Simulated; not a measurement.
## Molecular dynamics, with input and output: CH₅BGeO (part 1 of 2)

- system: CH₅BGeO, SMILES [BH2][GeH]1[CH2][O]1
- method: RKS r2SCAN-d4/def2-SVP

The geometry comes from this level: PBE0-D4/def2-TZVP. Figures and captions count atoms from 1; the log counts them from 0 in places.

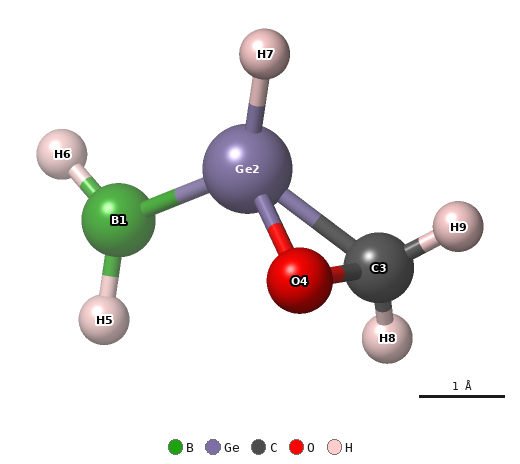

*The structure as given in the input (ball-and-stick view, seen at a tilt; atoms are numbered from 1 in the order of the input). Sticks mark near contacts.*

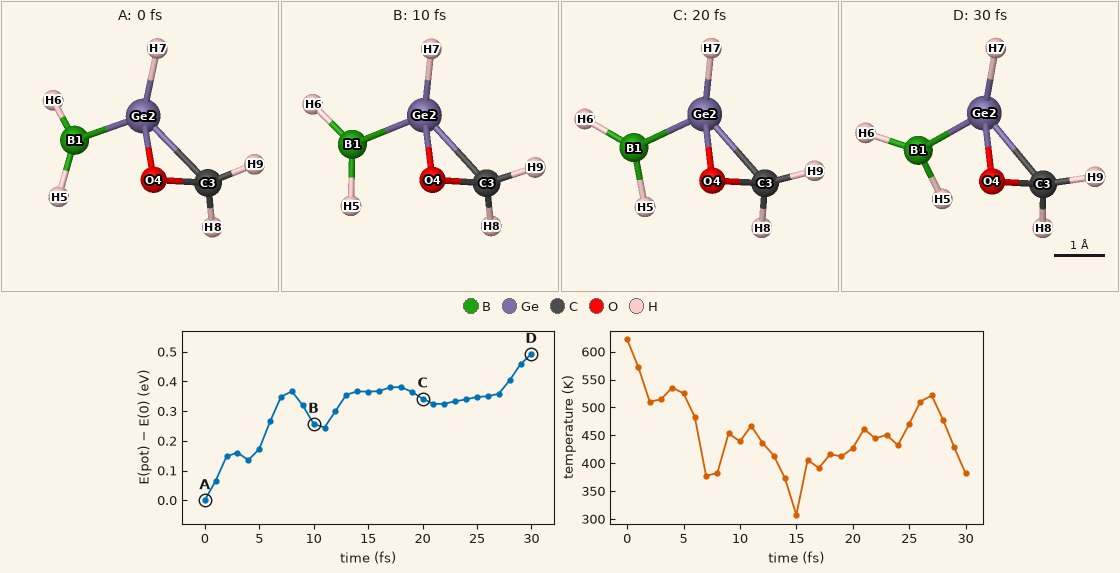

*Frames of the molecular dynamics (ball-and-stick, seen at a tilt) above the curves, on which the letters mark them.*

The trajectory kept here has 31 frames over 30 fs. The temperature starts at 622 K, ranges from 307 to 622 K and averages 434 K over the second half. The potential energy ends 0.493 eV above its first value. After an unweighted best fit of the last frame on the first, the root-mean-square displacement is 0.43 Å, and H5 has moved furthest (0.83 Å).

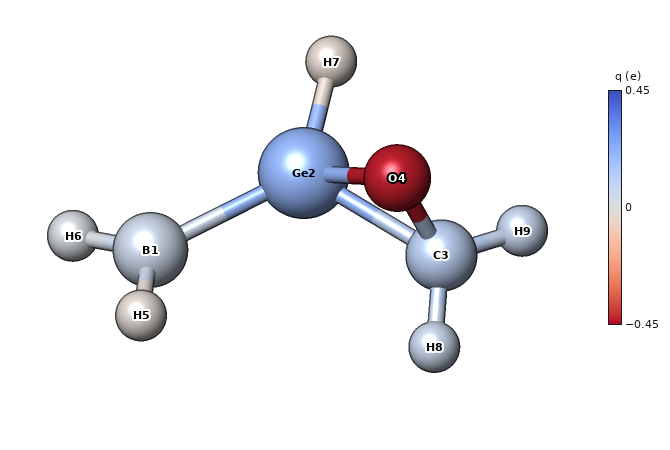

*Mulliken charges, as the colour of each atom (ball-and-stick view, seen at a tilt; atoms are numbered from 1 in the order of the input).*

By element: B +0.05, Ge +0.20, C +0.09, O −0.43 and H −0.02 to +0.06 e.

The input that produced these results follows, with the program's output.

Input file:
```yaml
crystal:
  periodic: [false, false, false]
  atoms:
    - {symbol: B, position_ang: [-0.634436, 1.749968, -0.085648]}
    - {symbol: Ge, position_ang: [0.638202, 0.246893, 0.267830]}
    - {symbol: C, position_ang: [0.090428, -1.548280, -0.252112]}
    - {symbol: O, position_ang: [-0.172730, -1.226011, 1.067998]}
    - {symbol: H, position_ang: [-1.799308, 1.498952, -0.089240]}
    - {symbol: H, position_ang: [-0.242896, 2.843279, -0.355123]}
    - {symbol: H, position_ang: [2.084107, 0.316070, 0.759819]}
    - {symbol: H, position_ang: [-0.775232, -1.667730, -0.904465]}
    - {symbol: H, position_ang: [0.900265, -2.259440, -0.426259]}
basis:
  gaussian: {orbitals: def2-SVP}
hamiltonian: {xc: {name: r2SCAN}, dispersion: d4}
md: {timestep: 1 fs, n_steps: 30, ensemble: nvt_langevin, temperature: 700, initial_velocities: maxwell_boltzmann, friction: 0.01, seed: 335}
```

Run as:
```bash
dft run in.yaml --threads 2 --pin off --events-out ev --progress --plain --max-ram 4352MiB
```

Output:
```
Functional definition: r2SCAN
  name "r2SCAN"
  cite "Furness, Kaplan, Ning, Perdew & Sun, J. Phys. Chem. Lett. 11, 8208 (2020) doi:10.1021/acs.jpclett.0c02405"
  cite "Furness, Kaplan, Ning, Perdew & Sun, J. Phys. Chem. Lett. 11, 9248 (2020) doi:10.1021/acs.jpclett.0c03077"
  parent r2scan
  parameter k0 = 0.174
  parameter k1 = 0.065
  parameter a1 = 4.9479
  exchange = r2scan_x(k0 = k0, k1 = k1, a1 = a1)
  correlation = r2scan_c
1096 factors; their error is unknown
mean field evaluation 1: about -60338.1060 eV, gradient 5.6e1 eV
mean field evaluation 2: about -60238.8825 eV, gradient 1.7e2 eV
mean field evaluation 4: about -60345.2601 eV, gradient 1.1e1 eV
mean field evaluation 8: about -60345.4945 eV, gradient 1.2e-1 eV
mean field evaluation 16: about -60345.4455 eV, gradient 1.6e-4 eV
mean field -60345.44554546 eV, -2217.6542201836 hartree, gradient 3.9e-5 eV, S^2 0.000000; 0 other end points of the search recorded, 0 dependent functions left out
the calculation of the forces begins
reference -60345.44555536 eV, -2217.6542205475 hartree; 28, 28 occupied and 71, 71 virtual orbitals, 1096 factors
md step     0: t =     0.00 fs  T =   622.2 K  F+E_penalty+E_count = -60345.48285776 eV  E_kin = 0.723856 eV  (28 SCF iters)
these checks for a lower state are left out or cut short: starts, cluster_reference, orbital_swaps, neighbouring_geometries, increment
1096 factors; their error is unknown
mean field -60345.37975874 eV, -2217.6518025663 hartree, gradient 1.8e-5 eV, S^2 0.000000; 0 other end points of the search recorded, 0 dependent functions left out
the calculation of the forces begins
reference -60345.37976861 eV, -2217.6518029290 hartree; 28, 28 occupied and 71, 71 virtual orbitals, 1096 factors
md step     1: t =     1.00 fs  T =   572.1 K  F+E_penalty+E_count = -60345.41705637 eV  E_kin = 0.665521 eV  (30 SCF iters, 3 dispersion substeps)
[... from here on the SCF iterations and repeated set-up lines of each step are left out, up to the last step ...]
md step     2: t =     2.00 fs  T =   510.5 K  F+E_penalty+E_count = -60345.33507674 eV  E_kin = 0.593909 eV  (30 SCF iters, 3 dispersion substeps)
md step     3: t =     3.00 fs  T =   514.5 K  F+E_penalty+E_count = -60345.32198160 eV  E_kin = 0.598516 eV  (31 SCF iters, 3 dispersion substeps)
md step     4: t =     4.00 fs  T =   535.6 K  F+E_penalty+E_count = -60345.34752245 eV  E_kin = 0.623065 eV  (31 SCF iters, 3 dispersion substeps)
md step     5: t =     5.00 fs  T =   525.3 K  F+E_penalty+E_count = -60345.31036034 eV  E_kin = 0.611100 eV  (31 SCF iters, 3 dispersion substeps)
md step     6: t =     6.00 fs  T =   482.8 K  F+E_penalty+E_count = -60345.21726802 eV  E_kin = 0.561709 eV  (31 SCF iters, 3 dispersion substeps)
md step     7: t =     7.00 fs  T =   377.5 K  F+E_penalty+E_count = -60345.13460962 eV  E_kin = 0.439143 eV  (30 SCF iters, 3 dispersion substeps)
md step     8: t =     8.00 fs  T =   382.5 K  F+E_penalty+E_count = -60345.11566210 eV  E_kin = 0.444992 eV  (31 SCF iters, 3 dispersion substeps)
md step     9: t =     9.00 fs  T =   453.6 K  F+E_penalty+E_count = -60345.16338582 eV  E_kin = 0.527706 eV  (30 SCF iters, 3 dispersion substeps)
md step    10: t =    10.00 fs  T =   439.1 K  F+E_penalty+E_count = -60345.22558665 eV  E_kin = 0.510857 eV  (31 SCF iters, 3 dispersion substeps)
md step    11: t =    11.00 fs  T =   466.9 K  F+E_penalty+E_count = -60345.23781352 eV  E_kin = 0.543168 eV  (31 SCF iters, 3 dispersion substeps)
md step    12: t =    12.00 fs  T =   436.6 K  F+E_penalty+E_count = -60345.18254384 eV  E_kin = 0.507949 eV  (31 SCF iters, 3 dispersion substeps)
md step    13: t =    13.00 fs  T =   413.7 K  F+E_penalty+E_count = -60345.12744341 eV  E_kin = 0.481260 eV  (31 SCF iters, 3 dispersion substeps)
md step    14: t =    14.00 fs  T =   372.6 K  F+E_penalty+E_count = -60345.11611038 eV  E_kin = 0.433489 eV  (31 SCF iters, 3 dispersion substeps)
md step    15: t =    15.00 fs  T =   307.3 K  F+E_penalty+E_count = -60345.11702092 eV  E_kin = 0.357464 eV  (32 SCF iters, 3 dispersion substeps)
md step    16: t =    16.00 fs  T =   405.8 K  F+E_penalty+E_count = -60345.11533175 eV  E_kin = 0.472064 eV  (31 SCF iters, 3 dispersion substeps)
md step    17: t =    17.00 fs  T =   391.6 K  F+E_penalty+E_count = -60345.10287388 eV  E_kin = 0.455560 eV  (31 SCF iters, 3 dispersion substeps)
md step    18: t =    18.00 fs  T =   416.1 K  F+E_penalty+E_count = -60345.10133498 eV  E_kin = 0.484031 eV  (30 SCF iters, 3 dispersion substeps)
md step    19: t =    19.00 fs  T =   412.2 K  F+E_penalty+E_count = -60345.11740191 eV  E_kin = 0.479494 eV  (31 SCF iters, 3 dispersion substeps)
md step    20: t =    20.00 fs  T =   427.0 K  F+E_penalty+E_count = -60345.14033972 eV  E_kin = 0.496726 eV  (31 SCF iters, 3 dispersion substeps)
md step    21: t =    21.00 fs  T =   461.3 K  F+E_penalty+E_count = -60345.15866391 eV  E_kin = 0.536618 eV  (30 SCF iters, 3 dispersion substeps)
md step    22: t =    22.00 fs  T =   444.6 K  F+E_penalty+E_count = -60345.15765855 eV  E_kin = 0.517168 eV  (31 SCF iters, 3 dispersion substeps)
md step    23: t =    23.00 fs  T =   450.8 K  F+E_penalty+E_count = -60345.14959715 eV  E_kin = 0.524416 eV  (31 SCF iters, 3 dispersion substeps)
md step    24: t =    24.00 fs  T =   432.4 K  F+E_penalty+E_count = -60345.14306101 eV  E_kin = 0.502977 eV  (30 SCF iters, 3 dispersion substeps)
md step    25: t =    25.00 fs  T =   470.1 K  F+E_penalty+E_count = -60345.13482867 eV  E_kin = 0.546901 eV  (31 SCF iters, 3 dispersion substeps)
md step    26: t =    26.00 fs  T =   510.6 K  F+E_penalty+E_count = -60345.13252774 eV  E_kin = 0.594050 eV  (31 SCF iters, 3 dispersion substeps)
md step    27: t =    27.00 fs  T =   521.4 K  F+E_penalty+E_count = -60345.12412192 eV  E_kin = 0.606603 eV  (31 SCF iters, 3 dispersion substeps)
md step    28: t =    28.00 fs  T =   478.0 K  F+E_penalty+E_count = -60345.07897588 eV  E_kin = 0.556101 eV  (31 SCF iters, 3 dispersion substeps)
md step    29: t =    29.00 fs  T =   428.3 K  F+E_penalty+E_count = -60345.02482924 eV  E_kin = 0.498314 eV  (31 SCF iters, 3 dispersion substeps)
these checks for a lower state are left out or cut short: starts, cluster_reference, orbital_swaps, neighbouring_geometries, increment
1096 factors; their error is unknown
mean field -60344.95212027 eV, -2217.6360871424 hartree, gradient 2.2e-5 eV, S^2 0.000000; 0 other end points of the search recorded, 0 dependent functions left out
the calculation of the forces begins
reference -60344.95213017 eV, -2217.6360875059 hartree; 28, 28 occupied and 71, 71 virtual orbitals, 1096 factors
1096 factors; their error is unknown
mean field evaluation 256: about -60344.8774 eV, gradient 5.7e0 eV
mean field -60344.95212027 eV, -2217.6360871424 hartree, gradient 2.2e-5 eV, S^2 0.000000; 1 other end points of the search recorded, 0 dependent functions left out
the calculation of the forces begins
reference -60344.95213017 eV, -2217.6360875059 hartree; 28, 28 occupied and 71, 71 virtual orbitals, 1096 factors
md step    30: t =    30.00 fs  T =   381.6 K  F+E_penalty+E_count = -60344.99002990 eV  E_kin = 0.443897 eV  (28 SCF iters, 3 dispersion substeps)
Total energy: -60344.99003979 eV, -2217.6374806591 hartree
Atom 0 at    -0.628813     1.665809    -0.132298 Å, force    -0.055354     1.010257     0.119723 eV/Å
Atom 1 at     0.707232     0.224308     0.300901 Å, force     1.173538    -0.158911     1.189576 eV/Å
Atom 2 at    -0.023619    -1.398163    -0.410050 Å, force    -0.968414    -1.049025    -2.039436 eV/Å
Atom 3 at    -0.388862    -1.234597     0.901973 Å, force    -0.159541     0.396174    -0.274148 eV/Å
Atom 4 at    -1.312619     1.255343    -1.018694 Å, force    -0.444369    -0.278590    -0.062140 eV/Å
Atom 5 at    -0.818613     2.842072     0.175785 Å, force     0.442553    -0.605642     0.076685 eV/Å
Atom 6 at     2.031683    -0.003790     1.200134 Å, force    -1.012820     0.421242    -0.734443 eV/Å
Atom 7 at    -0.850247    -1.246670    -1.225951 Å, force     1.029722    -0.106477     1.250050 eV/Å
Atom 8 at     0.601814    -2.279537    -0.700132 Å, force    -0.005316     0.370971     0.474133 eV/Å
Dipole moment:     0.209614     0.238735    -0.283718 e Å
```

Trajectory as extended XYZ (Å, eV, eV/Å), 31 frames, from step=0 to step=30:
```
9
Properties=species:S:1:pos:R:3:forces:R:3 step=0 time_fs=0.0 energy=-60345.48286 temperature=622.2
B    -0.6344    1.7500   -0.0856    0.2600  -0.2914   0.0618
Ge    0.6382    0.2469    0.2678    0.0931   0.5325  -0.0417
C     0.0904   -1.5483   -0.2521   -0.0639   0.0953   0.3286
O    -0.1727   -1.2260    1.0680   -0.1130  -0.1917   0.1172
H    -1.7993    1.4990   -0.0892   -0.3026  -0.0819  -0.0025
H    -0.2429    2.8433   -0.3551    0.1098   0.2754  -0.0593
H     2.0841    0.3161    0.7598    0.0083  -0.0417  -0.0218
H    -0.7752   -1.6677   -0.9045   -0.3114  -0.0480  -0.2774
H     0.9003   -2.2594   -0.4263    0.3197  -0.2485  -0.1050
9
Properties=species:S:1:pos:R:3:forces:R:3 step=1 time_fs=1.0 energy=-60345.41706 temperature=572.1
B    -0.6453    1.7570   -0.0933    0.7623  -0.4395   0.2492
Ge    0.6412    0.2445    0.2697    0.1230   0.7174  -0.0518
C     0.0880   -1.5443   -0.2548   -0.4413   0.8413   0.5607
O    -0.1793   -1.2251    1.0652   -0.1657  -0.2279   0.1095
H    -1.7909    1.4845   -0.1170   -0.6558  -0.1319  -0.0557
H    -0.2508    2.8597   -0.3027    0.0931   0.3253  -0.1146
H     2.0907    0.3242    0.7827   -0.1582  -0.0611  -0.0773
H    -0.7444   -1.6612   -0.9255   -0.9155   0.0245  -0.4937
H     0.8582   -2.2448   -0.4479    1.3581  -1.0482  -0.1263
9
Properties=species:S:1:pos:R:3:forces:R:3 step=2 time_fs=2.0 energy=-60345.33508 temperature=510.5
B    -0.6556    1.7639   -0.1009    0.9841  -0.5123   0.3965
Ge    0.6436    0.2418    0.2710    0.1426   0.9052  -0.0598
C     0.0858   -1.5389   -0.2576   -0.7956   1.3061   0.5992
O    -0.1853   -1.2250    1.0621   -0.2130  -0.2659   0.1051
H    -1.7929    1.4647   -0.1493   -0.6812  -0.0961  -0.1059
H    -0.2555    2.8783   -0.2518    0.0100   0.2363  -0.1417
H     2.0946    0.3289    0.8028   -0.2780  -0.0739  -0.1193
H    -0.7232   -1.6544   -0.9479   -1.2419   0.1191  -0.5436
H     0.8265   -2.2366   -0.4710    2.0730  -1.6185  -0.1305
9
Properties=species:S:1:pos:R:3:forces:R:3 step=3 time_fs=3.0 energy=-60345.32198 temperature=514.5
B    -0.6644    1.7710   -0.1085    0.8954  -0.5506   0.5047
Ge    0.6459    0.2388    0.2722    0.0807   1.1007  -0.0982
C     0.0831   -1.5329   -0.2599   -0.6893   0.9939   0.2028
O    -0.1908   -1.2249    1.0592   -0.2725  -0.3058   0.0837
H    -1.8049    1.4429   -0.1863   -0.3716   0.0385  -0.1286
H    -0.2593    2.9000   -0.2021   -0.1162   0.0270  -0.1643
H     2.0903    0.3348    0.8228   -0.2861  -0.0848  -0.1251
H    -0.7144   -1.6472   -0.9748   -1.1553   0.2205  -0.3040
H     0.8150   -2.2435   -0.4924    1.9149  -1.4394   0.0291
9
Properties=species:S:1:pos:R:3:forces:R:3 step=4 time_fs=4.0 energy=-60345.34752 temperature=535.6
B    -0.6718    1.7779   -0.1147    0.6257  -0.6536   0.5792
Ge    0.6483    0.2355    0.2738   -0.0595   1.2994  -0.1663
C     0.0788   -1.5264   -0.2618   -0.0960  -0.0468  -0.5761
O    -0.1969   -1.2250    1.0571   -0.3354  -0.3417   0.0303
H    -1.8216    1.4205   -0.2254    0.0845   0.2274  -0.1110
H    -0.2662    2.9195   -0.1547   -0.2248  -0.1599  -0.2019
H     2.0796    0.3428    0.8402   -0.1961  -0.0971  -0.0915
H    -0.7172   -1.6372   -1.0060   -0.7389   0.2933   0.1717
H     0.8257   -2.2662   -0.5111    0.9405  -0.5210   0.3655
9
Properties=species:S:1:pos:R:3:forces:R:3 step=5 time_fs=5.0 energy=-60345.31036 temperature=525.3
B    -0.6783    1.7839   -0.1197    0.3650  -0.7901   0.6312
Ge    0.6506    0.2321    0.2753   -0.2922   1.4870  -0.2658
C     0.0741   -1.5190   -0.2641    0.4446  -1.0879  -1.3238
O    -0.2036   -1.2246    1.0556   -0.3921  -0.3736  -0.0651
H    -1.8360    1.3996   -0.2653    0.4792   0.4033  -0.0677
H    -0.2791    2.9354   -0.1083   -0.2941  -0.2883  -0.2499
H     2.0622    0.3472    0.8545    0.0072  -0.0955  -0.0113
H    -0.7262   -1.6238   -1.0376   -0.2390   0.3219   0.6900
H     0.8465   -2.2927   -0.5250   -0.0786   0.4231   0.6624
9
Properties=species:S:1:pos:R:3:forces:R:3 step=6 time_fs=6.0 energy=-60345.21727 temperature=482.8
B    -0.6839    1.7890   -0.1237    0.1615  -0.9030   0.6619
Ge    0.6531    0.2287    0.2767   -0.6047   1.6030  -0.3839
C     0.0691   -1.5125   -0.2690    0.8107  -1.7530  -1.6807
O    -0.2108   -1.2239    1.0552   -0.4216  -0.3951  -0.2517
H    -1.8462    1.3818   -0.3061    0.7794   0.5475  -0.0096
H    -0.2965    2.9487   -0.0630   -0.3377  -0.3922  -0.3003
H     2.0403    0.3469    0.8691    0.2890  -0.0776   0.1004
H    -0.7364   -1.6075   -1.0634    0.1341   0.2983   1.0534
H     0.8668   -2.3154   -0.5314   -0.8106   1.0722   0.8105
9
Properties=species:S:1:pos:R:3:forces:R:3 step=7 time_fs=7.0 energy=-60345.13461 temperature=377.5
B    -0.6882    1.7924   -0.1265   -0.0240  -0.9910   0.6749
Ge    0.6558    0.2259    0.2782   -0.9111   1.6327  -0.4842
C     0.0654   -1.5076   -0.2757    0.9733  -2.0268  -1.6569
O    -0.2186   -1.2235    1.0548   -0.4060  -0.3785  -0.4546
H    -1.8550    1.3714   -0.3464    1.0290   0.6519   0.0603
H    -0.3155    2.9574   -0.0178   -0.3538  -0.4582  -0.3506
H     2.0218    0.3434    0.8838    0.5391  -0.0540   0.2038
H    -0.7466   -1.5909   -1.0771    0.3536   0.2429   1.2005
H     0.8792   -2.3281   -0.5288   -1.2001   1.3810   0.8069
9
Properties=species:S:1:pos:R:3:forces:R:3 step=8 time_fs=8.0 energy=-60345.11566 temperature=382.5
B    -0.6909    1.7949   -0.1293   -0.1552  -1.0896   0.7094
Ge    0.6587    0.2233    0.2801   -1.1424   1.6300  -0.5531
C     0.0627   -1.5038   -0.2828    0.9344  -1.9645  -1.3922
O    -0.2271   -1.2231    1.0532   -0.3732  -0.3185  -0.5752
H    -1.8586    1.3664   -0.3810    1.1794   0.7065   0.1103
H    -0.3366    2.9603    0.0282   -0.3337  -0.4508  -0.4007
H     2.0086    0.3387    0.9000    0.7019  -0.0363   0.2732
H    -0.7546   -1.5752   -1.0785    0.4165   0.1834   1.1453
H     0.8766   -2.3250   -0.5174   -1.2277   1.3397   0.6830
```

Run time: the run behind this (9 atoms in its input) needed 1.7 min on 2 threads of Arm Neoverse V1. The host was shared, so the time is rough. The program was a development build.
